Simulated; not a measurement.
# Which axis? Three views of Mg₂Tl

Mg₂Tl, hexagonal, space group P6̄2m (No. 189), a = 8.093 Å and c = 3.646 Å. Cell and atoms were relaxed with PBEsol.

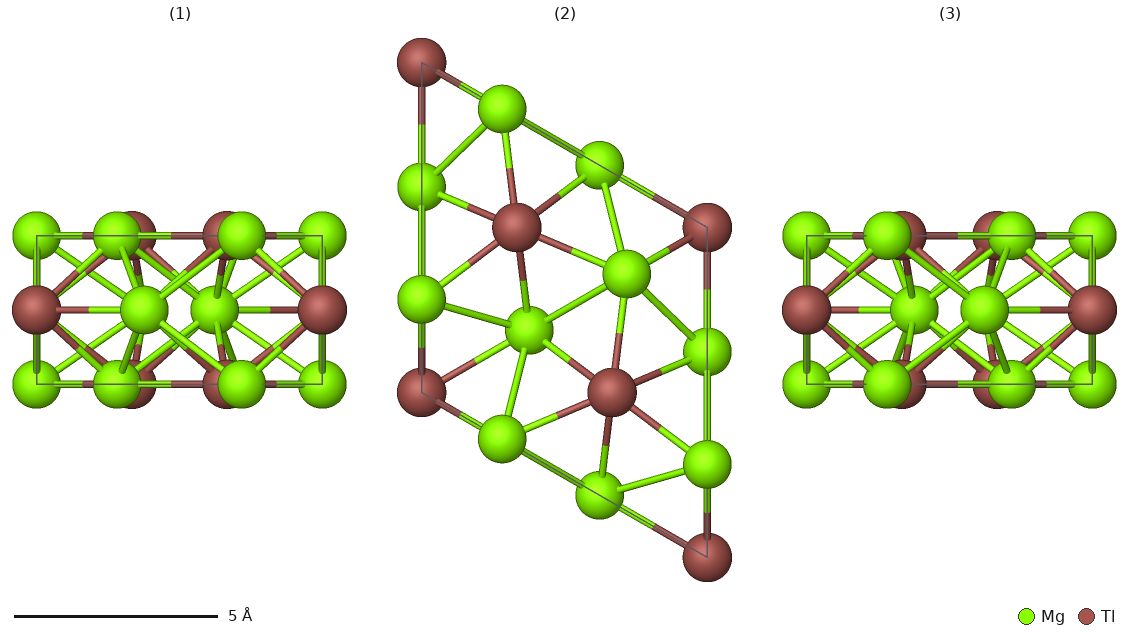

**Which panel looks down c?** Panel (2). Down c the outline of a hexagonal cell is a rhombus with angles of 60° and 120°, 8.09 Å on a side. The other two show rectangles of 7.01 by 3.65 Å, since a and b make an angle of 120° and so one of them is seen foreshortened.

Atoms that lie behind one another merge in such a view: the 23 balls drawn show at 16 places down a, 16 places down b and 16 places down c.

Whether Mg₂Tl takes this structure at room conditions isn't tested here.

The run (cell relaxation, PBEsol, Mg2Tl, 9 atoms, k-mesh 6×6×10, cutoff 420 eV) took 61 s on 4 threads of Arm Neoverse N1, shared host.
